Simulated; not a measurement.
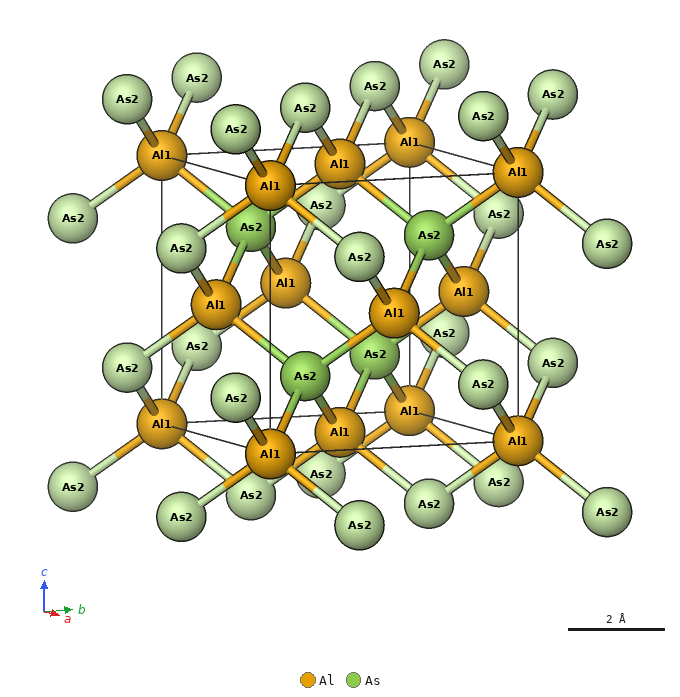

*The input geometry (ball-and-stick view of the cell 4 times as large as that of the calculation, set on its symmetry axes, seen slightly off an axis; neighbours outside the cell are drawn fainter; atoms are numbered from 1 in the order of the input).*

Near neighbours in the crystal (not all of them lie inside the picture): Al has 4 As at 2.45 Å; As has 4 Al at 2.45 Å.

# Field-gradient calculation of AlAs

AlAs (F-43m, 2 atoms in the cell), computed with DFT, PBE, plane waves, PAW, no spin polarisation.

The structure derives from an entry of the Crystallography Open Database. Figures and captions count atoms from 1; the log counts them from 0 in places.

What the program printed:
```
Engine: dft, x86_64-unknown-linux-gnu
Pseudopotentials: kind: paw
Pseudopotential: Al, paw, valence charge 3, recommended cutoff 420 eV (normal), Al.paw
Pseudopotential: As, paw, valence charge 15, recommended cutoff 420 eV (normal), As.paw
Functional definition: PBE
  parameter kappa = 0.804
  parameter beta = 0.06672455060314922
  exchange = pbe_x(kappa = kappa, mu = beta*pi^2/3)
  correlation = pbe_c(beta = beta)
Crystal: 2 atoms, lattice volume = 45.350 Å³
Basis set: ecut = 420 eV, 893 PW (Γ), exchange–correlation on 54×54×54 points (8 copies of the dense FFT grid, shifted against one another)
Bands: 13, of which v1, the nominal top of the filled ones, is band 9 counted from 1 (8 counted from 0)
Symmetry: 24 space group operations
Space group: F-43m (ITA 216), of the structure as read, at distance tolerance 3.6e-5 Å
k-points: 84 of 2197 (time reversal used)
Non-local potential: Al, projectors of the file, l = 0: 2, l = 1: 2, l = 2: 1
Non-local potential: As, projectors of the file, l = 0: 2, l = 1: 2, l = 2: 3, l = 3: 1
PAW form: soft (Blöchl's): semilocal exchange-correlation on the pseudo side does not see the compensation charge
PAW one-centre angular grid: Al, 110 points (default); XC on 64 Gauss nodes
PAW one-centre angular grid: As, 590 points (default); XC on 64 Gauss nodes
Initial density: superposition of atomic densities (neutral atoms: chi_scale 0, normalization atom), corrected by the library's trained network
Initial wavefunctions: pseudopotential atomic-orbital guess
Functional: x = pbe(κ = 0.804, μ = 0.2195149727645171), c = pbe(β = 0.06672455060314922)
SCF iter   1: F=—  HF=-5394.603600 eV  |F-HF|=—  |Δ(HF+E_count)|=         —  Δρ=1.68e-3  dr2=2.49e-3  ethr=1.77e-3  ⟨swp⟩=7.3  Hψ=4747  notcnv=0
preconditioner: auto → none  [insulator: Δε(μ)=1.453 eV  Ē_g=9.906 eV  σ=0.005 eV  W_gap=1.00  n_scr=14 (ndim 8)  ℏωp=15.6 eV  f_vac=0.006  D(μ)=0.00/eV (n_scr^D=0)  ε∞_Penn≈3.5]
iter 2 solved again at ethr=6.50e-7 eV; its pass at ethr=1.38e-5 eV (dr2=1.17e-4 eV) is discarded
SCF iter   2: F=—  HF=-5394.603198 eV  |F-HF|=—  |Δ(HF+E_count)|=   4.01e-4  Δρ=5.35e-4  dr2=1.18e-4  ethr=6.50e-7  ⟨swp⟩=3.5  Hψ=5635  notcnv=0  defer=42
SCF iter   3: F=—  HF=-5394.603216 eV  |F-HF|=—  |Δ(HF+E_count)|=   1.79e-5  Δρ=2.36e-4  dr2=2.31e-5  ethr=6.50e-7  ⟨swp⟩=3.3  Hψ=2595  notcnv=0  defer=14
SCF iter   4: F=—  HF=-5394.603187 eV  |F-HF|=—  |Δ(HF+E_count)|=   2.91e-5  Δρ=4.93e-5  dr2=6.22e-7  ethr=1.28e-7  ⟨swp⟩=3.1  Hψ=2476  notcnv=0  defer=8
iter 5 did not close the SCF: its close was put off for the readings that it lacked (scf_convergence_deferred on its scf_iter line)
SCF iter   5: F=-5394.603188 eV  HF=-5394.603188 eV  |F-HF|=2.54e-8  |Δ(HF+E_count)|=   9.12e-7  Δρ=1.11e-5  dr2=2.68e-8  ethr=3.46e-9  ⟨swp⟩=3.5  Hψ=2327  notcnv=0  defer=3
SCF iter   6: F=-5394.603188 eV  HF=-5394.603188 eV  |F-HF|=3.81e-9  |Δ(HF+E_count)|=   4.69e-8  Δρ=1.69e-6  dr2=9.35e-10  ethr=1.49e-10  ⟨swp⟩=4.0  Hψ=2961  notcnv=0
SCF 1 converged in 6 iterations: F = -5394.603188 eV  dr2 = 9.35e-10
  Residual-converged pass: ⟨swp⟩=5.5  Hψ=3751  notcnv=0  max |occ|·‖R‖ = 9.7e-9 eV (tolerance 1.0e-8 eV)  dr2=9.77e-10  dr2_onsite=4.04e-9  max |Δocc| = 0.0e0
  greatest PAW one-centre occupation: 0.999 electrons in one spin orbital (limit 2), on the As atom at site 1 (counted from 0), in its partial waves of l = 2
SCF converged after 6 iterations
Free energy (F): -5394.603188 eV
Harris-Foulkes:  -5394.603188 eV  (|F-HF|=3.81e-9)
Internal energy: -5394.603188 eV  (E = F + TS)
E sigma→0 (E₀):  -5394.603188 eV
Fermi energy:    7.104917 eV
--- Per-component energies (eV) ---
  E_band       = -266.346539
  E_kinetic    = 126.803998
  E_local      = -2113.560247  (includes V_loc(G=0)·N_el)
  E_nonlocal   = -659.939946
  E_hartree    = 1130.608305
  E_xc         = -119.113338
  E_vxc        = -108.458600  (∫ρ·V_xc dr)
  E_paw        = -2303.065907  (= ΣΔE_a)
  E_vpaw       = 227.593362  (= ΣTr[D̂ρ^β])
  E_aug_tail   = 0.000006  (compensation charges beyond the density's cutoff)
  E_ewald      = -1456.336059
  E_smearing   = -0.000000  (= −TS)
  E_closure    = 0.000000  (closes the sum)
  Σ components = -5394.603188   (vs F -5394.603188, Δ=0.00e0)
--- Forces (eV/Å), atoms counted from 1 ---
  atom   1  Al     0.00000000    -0.00000000    -0.00000000
  atom   2  As    -0.00000000     0.00000000     0.00000000
  max |Σ_I F_I| component: 1.93e-16 eV/Å
--- Stress (GPa, compression-positive) ---
        2.588207       0.000000      -0.000000
       -0.000000       2.588207       0.000000
        0.000000       0.000000       2.588207
  P = ⅓ Tr σ = 2.5882 GPa (25.882 kbar)
--- PAW observables at the nuclei: V_zz in 10²¹ V/m², potentials from the cell's mean, atoms counted from 1 ---
  atom   1  Al V_zz =    -0.000000   η = 0.0000   by run symmetry: forbidden   C_q = -0.0000 MHz
            electrostatic potential = -1227.590594 V   contact ρ = 10084.946213 e/Å³
  atom   2  As V_zz =    -0.000000   η = 0.0000   by run symmetry: forbidden   C_q = -0.0000 MHz
            electrostatic potential = -4513.348875 V   contact ρ = 235486.296768 e/Å³
--- Band table (eV; the first three rows and the last of 84) ---
  k-point 0: bands = ["-28.0034", "-28.0034", "-28.0034", "-27.9928", "-27.9928", "-5.4976", "6.3660", "6.3660", "6.3660", "8.4202", "10.6703", "10.6703", "10.6703"]
  k-point 1: bands = ["-28.0034", "-28.0034", "-28.0034", "-27.9928", "-27.9928", "-5.4392", "5.6796", "6.3007", "6.3007", "8.8967", "10.7607", "10.7883", "10.7883"]
  k-point 2: bands = ["-28.0034", "-28.0032", "-28.0032", "-27.9928", "-27.9928", "-5.2684", "4.4802", "6.1369", "6.1369", "9.2042", "11.0593", "11.0593", "11.3981"]
  k-point 83: bands = ["-28.0031", "-28.0026", "-28.0015", "-27.9930", "-27.9923", "-3.5268", "1.2949", "3.1536", "3.6996", "10.5715", "11.7344", "11.9377", "13.1108"]
--- Löwdin populations: 2 sites ---
  site symbol       q [e]
     0     Al      2.6005
     1     As     15.3478
  spilling = 0.002869 (of n_electrons = 18.000000)
```

File populations.tsv:
```
# site	symbol	l	j	q
# orbitals = lowdin
# n_electrons = 18.000000
# spilling = 0.002869
0	Al	0_3S	-	0.880328
0	Al	1_3P	-	1.720199
1	As	0_4S	-	1.458435
1	As	1_4P	-	3.893079
1	As	2_3D	-	9.996314
```

File rho_z.tsv:
```
# z_ang	rho[e/angstrom^3]
# format = dft-planar-average/11
# lattice	0.000000000	2.830400000	2.830400000
# lattice	2.830400000	0.000000000	2.830400000
# lattice	2.830400000	2.830400000	0.000000000
# sites	2
# site	13	0.000000000	0.000000000	0.000000000
# site	33	1.415200000	1.415200000	1.415200000
0.000000	2.202158e-1
0.148251	2.759125e-1
0.296503	3.681909e-1
0.444754	5.269448e-1
0.593006	7.686840e-1
0.741257	1.054855e0
0.889509	1.277402e0
1.037760	1.318992e0
1.186012	1.150500e0
1.334263	8.589388e-1
1.482515	5.716518e-1
1.630766	3.655443e-1
1.779018	2.461267e-1
1.927269	1.835735e-1
2.075521	1.490762e-1
2.223772	1.267939e-1
2.372024	1.109648e-1
2.520275	1.002509e-1
2.668527	9.395140e-2
2.816778	9.124720e-2
2.965030	9.152238e-2
3.113281	9.448275e-2
3.261533	1.005762e-1
3.409784	1.110404e-1
3.558036	1.274105e-1
3.706287	1.507327e-1
3.854539	1.811629e-1
```

File v_z.tsv:
```
# z_ang	v_es[eV]	v_tot[eV]
# format = dft-planar-average/11
# xc	pbe
# density_cutoff_ev	1680
# datasets	Al=:simpson_from_first_knot:soft	As=:simpson_from_first_knot:soft
# lattice	0.000000000	2.830400000	2.830400000
# lattice	2.830400000	0.000000000	2.830400000
# lattice	2.830400000	2.830400000	0.000000000
# sites	2
# site	13	0.000000000	0.000000000	0.000000000
# site	33	1.415200000	1.415200000	1.415200000
0.000000	2.190281e0	-8.151506e0
0.148251	1.421541e0	-9.289927e0
0.296503	9.978976e-1	-9.981541e0
0.444754	1.039487e0	-1.008710e1
0.593006	1.527849e0	-9.612237e0
0.741257	2.354410e0	-8.709379e0
0.889509	3.323257e0	-7.628026e0
1.037760	4.182503e0	-6.605633e0
1.186012	4.742433e0	-5.778155e0
1.334263	5.008417e0	-5.128860e0
1.482515	5.171429e0	-4.479813e0
1.630766	5.466023e0	-3.637530e0
1.779018	6.052016e0	-2.513948e0
1.927269	6.937569e0	-1.136959e0
2.075521	7.921628e0	2.762764e-1
2.223772	8.690991e0	1.397396e0
2.372024	9.061376e0	2.033460e0
2.520275	9.087368e0	2.219567e0
2.668527	8.846764e0	2.038438e0
2.816778	8.330465e0	1.483512e0
2.965030	7.541338e0	5.596604e-1
3.113281	6.583443e0	-5.867843e-1
3.261533	5.646879e0	-1.827949e0
3.409784	4.874489e0	-3.124978e0
3.558036	4.276989e0	-4.370460e0
3.706287	3.731788e0	-5.545642e0
3.854539	3.040959e0	-6.814823e0
```

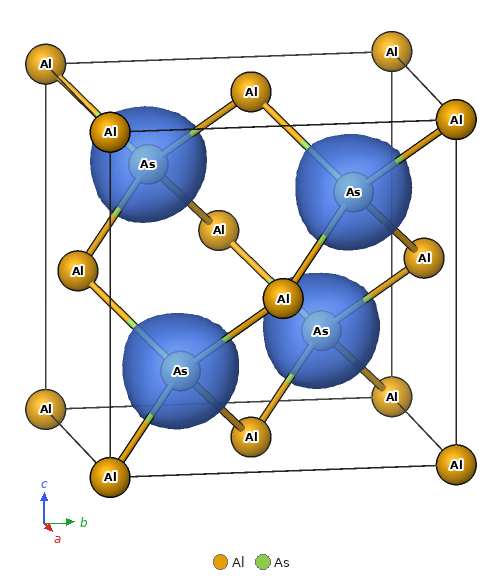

*Isosurface of the valence electron density at 0.6 e/Å³ (blue), seen slightly off an axis. Sticks mark near contacts. The outline is the cell set on symmetry axes.*

At this value the density breaks into separate islands; it holds about 65 % of the electrons treated as valence. It is pinched off along the Al–As (2.45 Å) contacts. On the grid the lowest density along these lines, outside the cores, is 0.36 e/Å³ (Al–As, 2.45 Å). Core electrons are frozen (PAW), so the fields are smoothed inside the atomic spheres.

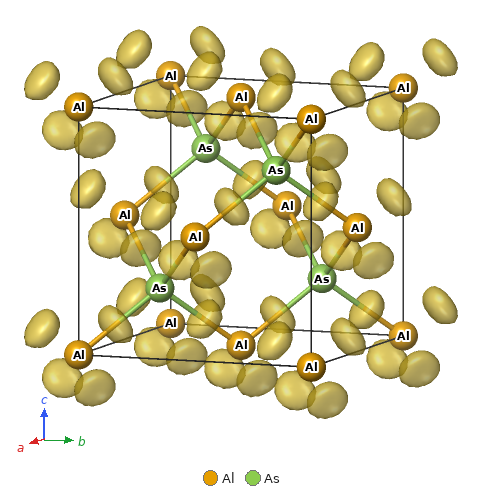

*Isosurface of the electron localisation function at 0.85 (yellow), seen slightly off an axis. Only the valence region is drawn (cores and ρ < 0.01 e/Å³ removed). Sticks mark near contacts. The outline is the cell set on symmetry axes.*

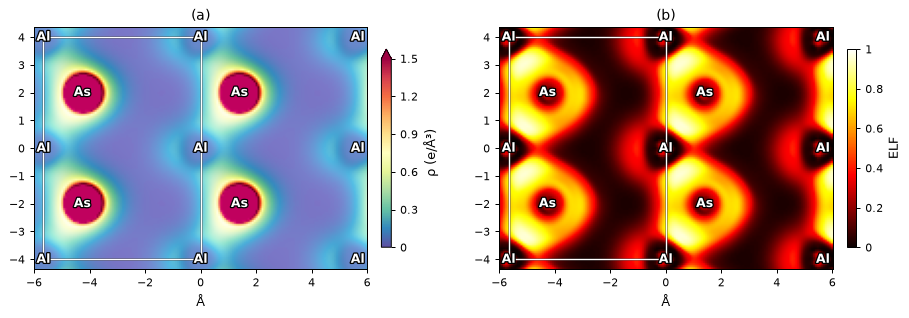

*(a) valence pseudo-density; (b) ELF on the (101) plane of the conventional cell.*

The section cuts through Al and As sites. Al–As (2.45 Å): the density is about 0.48 e/Å³ at the midpoint; the ELF peaks at about 0.90 between the atoms, as expected for localised, shared-pair bonding. Away from the nuclei the density in this plane falls to 0.02 e/Å³ at its lowest.

This output came from the following input.

Input:
```yaml
crystal:
  lattice:
    - [0.0, 2.8304, 2.8304]
    - [2.8304, 0.0, 2.8304]
    - [2.8304, 2.8304, 0.0]
  atoms:
    - { symbol: Al, position: [0.0, 0.0, 0.0] }
    - { symbol: As, position: [0.25, 0.25, 0.25] }
kpoints:
  mp_grid: { grid: [13, 13, 13] }
scf:
  occupations: { method: gaussian, width: 0.005 }
  eigensolver: { kind: davidson }
hamiltonian:
  xc: pbe
  pseudopotentials: { kind: paw }
output:
  forces: true
  stress: true
  populations: true
  efg:
    quadrupole_moments_barn: { Al: 0.1466, As: 0.311 }
    contact_densities: true
  write_density: true
  write_potential: true
  elf: true
  volumetric_format: npy
```

Launched with:
```bash
dft run input.yaml --threads 1 --pin off --max-ram 3072MiB --backend cpu --events-out ev --progress --plain --runs-dir out
```

Key numbers:

| quantity | value |
| --- | --- |
| outcome | converged |
| space group (tolerance 0.01 Å) | F-43m (216) |
| electrons treated | 18 |
| free energy | −5394.6032 eV |
| Fermi energy | 7.105 eV |
| gap on the k-point mesh | 1.48 eV |
| pressure | 2.59 GPa |
| field gradient V_zz (10²¹ V/m²) | zero at all sites |
| largest force (length of the vector) | under 0.001 eV/Å |
| hardware | 1 thread of Intel Xeon (Granite Rapids), 64 GiB of memory available, shared host |
| wall time | 5 s |
| peak memory | 0.39 GiB |

Remarks:

Settings chosen away from the usual ones: scf.eigensolver.kind = "davidson", scf.occupations.method = "gaussian", scf.occupations.width = 0.005.
